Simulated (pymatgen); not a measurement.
# Cr₃C₂ seen with X-rays and with neutrons

Cr₃C₂, orthorhombic, space group Cmcm (No. 63); a = 2.811 Å, b = 9.183 Å and c = 6.842 Å (computed by DFT). Both patterns were computed from this one structure by kinematic theory, for X-rays of 1.2385 Å and neutrons of 1.225 Å (nuclear scattering alone). The axis Q = 4π sin θ/λ doesn’t depend on the wavelength, so lines of the same planes stand at the same place.

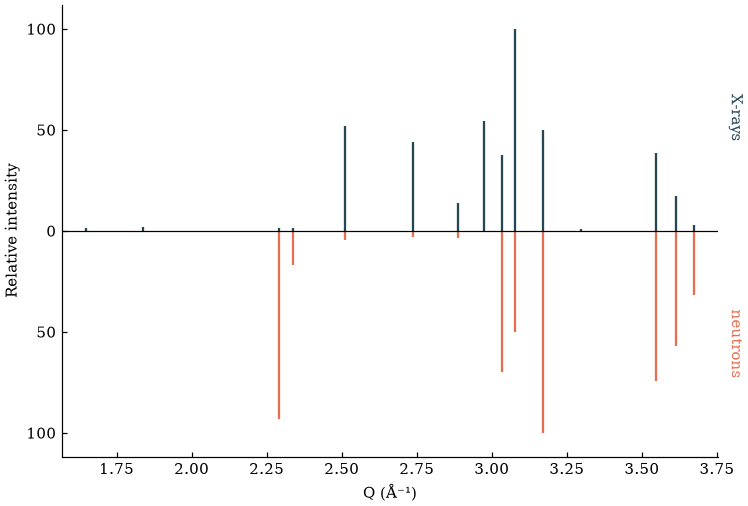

In the range that both cover, (023) (d = 2.043 Å) is the strongest line with X-rays and (131) (d = 1.982 Å) with neutrons. (022) goes from 1 % with X-rays to 93 % with neutrons. (023) goes from 100 % with X-rays to 50 % with neutrons. X-rays scatter from electrons, so Cr with 24 of them outweighs C with 6, and the atoms' scattering falls off towards high Q. Neutrons scatter from nuclei, without such a fall-off, and with scattering lengths that have nothing to do with the number of electrons: 3.6 fm for Cr and 6.6 fm for C. The X-ray pattern was computed with the atoms at rest, the neutron pattern with B factors of 1.0 to 1.7 Å². Both patterns are scaled to their strongest line in the range shown; lines under about 2 % are missing. Whether Cr₃C₂ takes this structure at room conditions isn't tested here.

What the underlying runs cost (pymatgen, Cr3C2), all on 1 thread of Arm Neoverse V2, shared host:

| run | wall time |
| --- | --- |
| X-ray powder pattern | 1.2 s |
| neutron powder pattern | 1.3 s |
